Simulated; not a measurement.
**Energy of MoTe2 along a shift of atoms along one path**

System: MoTe2 (C2, 3 atoms in the cell).
Method: DFT LDA+D3(BJ), scalar-relativistic, plane waves, PAW, no spin polarisation.

The 6 runs differ only in the geometry, by a shift of atoms along one path in a fixed cell. The shift s is measured from run 4: Mo3 moves along the Cartesian direction (0.00, 1.00, 0.00), and Te1 and Te2 with it in fixed proportion. The structure derives from a Materials Project entry.

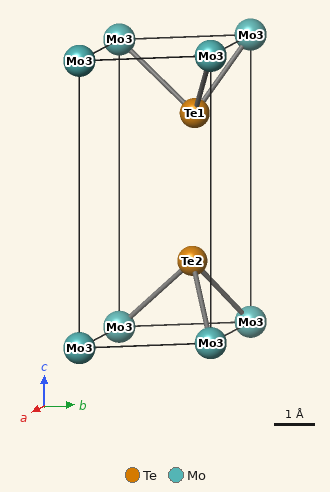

Figure 1. The structure of run 4 (ball-and-stick view of the cell of the calculation, seen slightly off an axis; atoms are numbered from 1 in the order of the input).

### Input of run 4
```yaml
crystal:
  lattice:
    - [3.4095693229, 0.0, 0.0]
    - [-1.7047846614, 2.9527736496, 0.0]
    - [0.0, 0.0, 7.3772809327]
  atoms:
    - { symbol: Te, position: [0.3042094204, 0.6666666667, 0.7549996162] }
    - { symbol: Te, position: [0.3624572462, 0.6666666667, 0.2450003838] }
    - { symbol: Mo, position: [0.0, 0.0, 0.0] }
basis:
  ecutwfc: 420
kpoints:
  mp_grid: { grid: [9, 9, 4] }
hamiltonian:
  xc: lda
  pseudopotentials: { kind: paw }
  dispersion: d3bj
scf:
  occupations: { method: gaussian, width: 0.05 }
output:
  forces: true
  stress: true
  eigenvalues: true
```

Command:
```bash
dft run input.yaml --threads 1 --pin off --max-ram 2048MiB --backend cpu --events-out ev --progress --plain --runs-dir out
```

Run 3 differs from it as follows:
```diff
-    - { symbol: Te, position: [0.3042094204, 0.6666666667, 0.7549996162] }
-    - { symbol: Te, position: [0.3624572462, 0.6666666667, 0.2450003838] }
-    - { symbol: Mo, position: [0.0, 0.0, 0.0] }
+    - { symbol: Te, position: [0.3072462648, 0.6727403554, 0.7549996162] }
+    - { symbol: Te, position: [0.3654940906, 0.6727403554, 0.2450003838] }
+    - { symbol: Mo, position: [-0.0080771515, -0.0161543029, 0.0] }
```

### Results, with one run withheld

```csv
run,shift s of Mo3 (Å),"free energy per atom, from the lowest run given (meV)",pressure (GPa),gap on the mesh (eV),force along the path (eV/Å)
1,−0.1430,100.72,1.62,0.58,3.903
2,−0.0953,47.50,0.94,0.75,2.768
3,−0.0477,?,?,?,?
4,0.0000,0.00,0.30,0.86,0.158
5,0.0953,40.65,0.86,0.73,−2.753
6,0.1430,96.48,1.67,0.54,−4.275
```

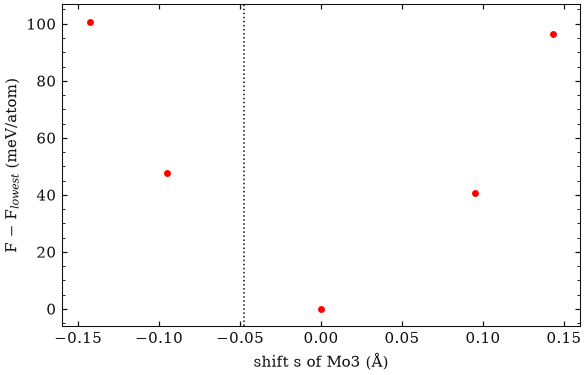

Figure 2. Free energy per atom of the runs given; the dotted line marks run 3.

Fit the runs given and predict run 3.

A cubic polynomial in the coordinate, fitted to the 5 runs given, misses them by at most 0.17 meV per atom. With x = s − 0.0000, it reads F = 0.17358 − 52.809 x + 4816.7 x² + 1857.5 x³ (meV per atom). At run 3 it gives 13.45 meV per atom, and the run itself gives 13.39. The slope of the fit gives a force −dF/ds of 1.499 eV/Å along the path (summed over the atoms that move), and the printed forces give 1.513 eV/Å. The fit has its minimum at s = 0.0055 Å. The gap on the mesh lies between 0.54 eV (run 6) and 0.86 eV (run 4); run 3 has 0.85 eV. These are gaps of this functional on this mesh, which can miss the band edges; they aren't the measured gap.

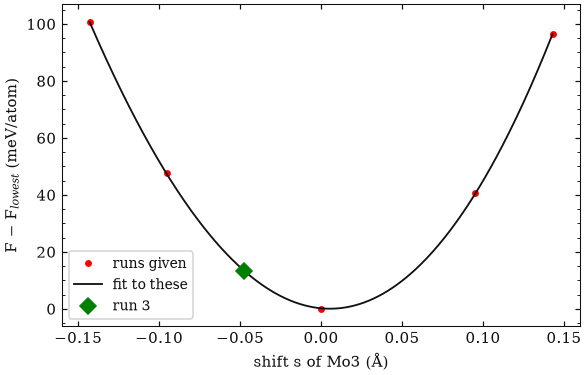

Figure 3. The fit and the withheld run.

### Output, shortened to warnings, some set-up lines, iterations and results (run 3)
```
Warning: the engine holds no damping parameters fitted to this dispersion correction and functional, so the run takes those fitted to pbe (hamiltonian.dispersion, under Limitations)
Basis set: ecut = 420 eV, 1453 PW (Γ)
Symmetry: 2 space group operations
k-points: 95 of 324 (time reversal used)
Initial density: superposition of atomic densities (neutral atoms: chi_scale 0, normalization atom), corrected by the library's trained network
[...]
SCF iter   1: F=—  HF=-18499.488680 eV  |F-HF|=—  |Δ(HF+E_count)|=         —  Δρ=7.79e-3  dr2=3.23e-2  ethr=1.77e-3  ⟨swp⟩=6.3  Hψ=11635  notcnv=0
SCF iter   2: F=—  HF=-18499.482784 eV  |F-HF|=—  |Δ(HF+E_count)|=   5.90e-3  Δρ=4.09e-3  dr2=1.18e-2  ethr=7.01e-5  ⟨swp⟩=1.8  Hψ=3774  notcnv=0  defer=22
SCF iter   3: F=—  HF=-18499.480763 eV  |F-HF|=—  |Δ(HF+E_count)|=   2.02e-3  Δρ=1.70e-3  dr2=5.46e-3  ethr=2.57e-5  ⟨swp⟩=2.0  Hψ=3618  notcnv=0
SCF iter   4: F=—  HF=-18499.480085 eV  |F-HF|=—  |Δ(HF+E_count)|=   6.77e-4  Δρ=3.85e-4  dr2=2.78e-4  ethr=1.19e-5  ⟨swp⟩=2.0  Hψ=2830  notcnv=0
SCF iter   5: F=—  HF=-18499.480035 eV  |F-HF|=—  |Δ(HF+E_count)|=   5.04e-5  Δρ=1.26e-4  dr2=2.96e-5  ethr=6.03e-7  ⟨swp⟩=2.0  Hψ=3013  notcnv=0
SCF iter   6: F=—  HF=-18499.480035 eV  |F-HF|=—  |Δ(HF+E_count)|=   2.88e-7  Δρ=3.58e-5  dr2=1.33e-6  ethr=6.44e-8  ⟨swp⟩=2.0  Hψ=3313  notcnv=0
SCF iter   7: F=-18499.480035 eV  HF=-18499.480035 eV  |F-HF|=1.25e-8  |Δ(HF+E_count)|=   5.67e-7  Δρ=6.54e-6  dr2=4.61e-8  ethr=2.17e-10  ⟨swp⟩=4.5  Hψ=10825  notcnv=0
SCF 1 converged in 7 iterations: F = -18499.480035 eV  dr2 = 4.61e-8
SCF converged after 7 iterations
Free energy (F): -18499.480035 eV
Harris-Foulkes:  -18499.480035 eV  (|F-HF|=1.25e-8)
Internal energy: -18499.480035 eV  (E = F + TS)
E sigma→0 (E₀):  -18499.480035 eV
Fermi energy:    12.662895 eV
--- Per-component energies (eV) ---
  E_band       = -577.257132
  E_kinetic    = 812.107361
  E_local      = -4139.501375  (includes V_loc(G=0)·N_el)
  E_nonlocal   = -459.795705
  E_hartree    = 2283.167224
  E_xc         = -433.034539
  E_vxc        = -442.193161  (∫ρ·V_xc dr)
  E_paw        = -12110.803297  (= ΣΔE_a)
  E_vpaw       = -914.206828  (= ΣTr[D̂ρ^β])
  E_aug_tail   = -0.000340  (compensation charges beyond the density's cutoff)
  E_ewald      = -4451.823951
  E_disp       = -1.625552  (pairwise vdW)
  E_core_change = 1.830139  (= ΣΔE_core)
  E_smearing   = -0.000000  (= −TS)
  E_closure    = -0.000000  (closes the sum)
  Σ components = -18499.480035   (vs F -18499.480035, Δ=0.00e0)
--- Forces (eV/Å), atoms counted from 1 ---
  atom   1  Te     0.74408510    -0.54974197    -0.14719589
  atom   2  Te    -0.74408510    -0.54974197     0.14719589
  atom   3  Mo     0.00000000     1.09948514     0.00000000
  max |Σ_I F_I| component: 1.20e-6 eV/Å
--- Stress (GPa, compression-positive) ---
        1.360551      -0.000000      -6.187634
       -0.000000      -0.928540       0.000000
       -6.187635       0.000000       1.036704
  P = ⅓ Tr σ = 0.4896 GPa (4.896 kbar)
```

Notes on the run: the dispersion correction has no parameters fitted for this combination and takes those fitted for PBE.

Time and hardware: 6 timed runs behind this (LDA+D3(BJ) single point; inputs of 3 atoms) needed 25 to 31 s of wall time each (median 27 s), on one thread of Arm Neoverse N1. The hosts were shared, so the times are rough. The program was a development build.
